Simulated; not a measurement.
Input of the run:

```
crystal:
  lattice:
    - [7.6671877233, 0.0, 0.0]
    - [-3.8335938617, 6.639979344, 0.0]
    - [0.0, 0.0, 25.9616453509]
  atoms:
    - { symbol: Si, position: [0.6666666667, 0.3333333333, 0.3880532171] }
    - { symbol: Si, position: [0.6666666667, 0.8333333333, 0.3880532171] }
    - { symbol: Si, position: [0.1666666667, 0.3333333333, 0.3880532171] }
    - { symbol: Si, position: [0.1666666667, 0.8333333333, 0.3880532171] }
    - { symbol: Si, position: [0.5, 0.5, 0.4181949535] }
    - { symbol: Si, position: [0.5, 0.0, 0.4181949535] }
    - { symbol: Si, position: [0.0, 0.5, 0.4181949535] }
    - { symbol: Si, position: [0.0, 0.0, 0.4181949535] }
    - { symbol: Si, position: [-0.0098858901, 0.5112083479, 0.5070093274] }
    - { symbol: Si, position: [-0.0098874863, -0.021115036, 0.5070063464] }
    - { symbol: Si, position: [0.5225879343, 0.5112830141, 0.5069589299] }
    - { symbol: Si, position: [0.5011612123, 0.000583274, 0.5142388311] }
    - { symbol: Si, position: [0.8342788955, 0.6671348969, 0.5535947091] }
    - { symbol: Si, position: [0.8514982966, 0.175738632, 0.5384611472] }
    - { symbol: Si, position: [0.3259393389, 0.6503942473, 0.5383192011] }
    - { symbol: Si, position: [0.3259270685, 0.1755365872, 0.538326651] }
    - { symbol: Cl, position: [0.6638557379, 0.3275878556, 0.3082747191] }
    - { symbol: Cl, position: [0.663846853, 0.8362569599, 0.3082743691] }
    - { symbol: Cl, position: [0.166858311, 0.3334246031, 0.3081140365] }
    - { symbol: Cl, position: [0.1722920532, 0.8361468287, 0.3082908464] }
basis:
  ecutwfc: 420
kpoints:
  mp_grid: { grid: [3, 3, 1] }
hamiltonian:
  xc: pbe
  dispersion: d3bj
scf:
  occupations: { method: gaussian, width: 0.05 }
output:
  forces: true
  eigenvalues: true
  write_density: true
  volumetric_format: npy
efield:
  axis: 3
  dipole_correction: true
  ramp_width: 0.04
```

Launched with:
```bash
dft run input.yaml --threads 4 --pin off --max-ram 10240MiB --backend cpu --events-out ev --progress --plain --runs-dir out
```

What does the potential across the slab give for the work function?

The work function is 5.04 eV at the right face and 5.63 eV at the left. The vacuum level is 0.58 eV higher at the left than at the right, so the slab carries a dipole along its normal; the ramp in the vacuum, at or near the edge of the plot, is the dipole correction that keeps each side flat. The outermost atoms are 6.4 Å apart, which leaves 19.6 Å of vacuum in a cell 26.0 Å high.

The atoms aren't at rest in this cell (largest force 0.9 eV/Å), so the relaxed material can differ.

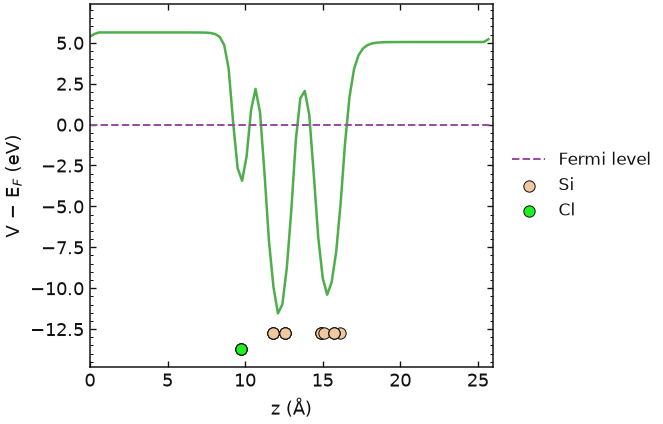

Plane-averaged electrostatic potential energy of an electron across the slab; circles at the bottom mark the heights of the atoms.

Cost: the PBE+D3(BJ) single point behind this (20 atoms in its input) needed 13 s of wall time on 4 threads of Intel Xeon Platinum 8488C (Sapphire Rapids), with a peak memory of 2 GiB. The host was shared, and the program was a development build.
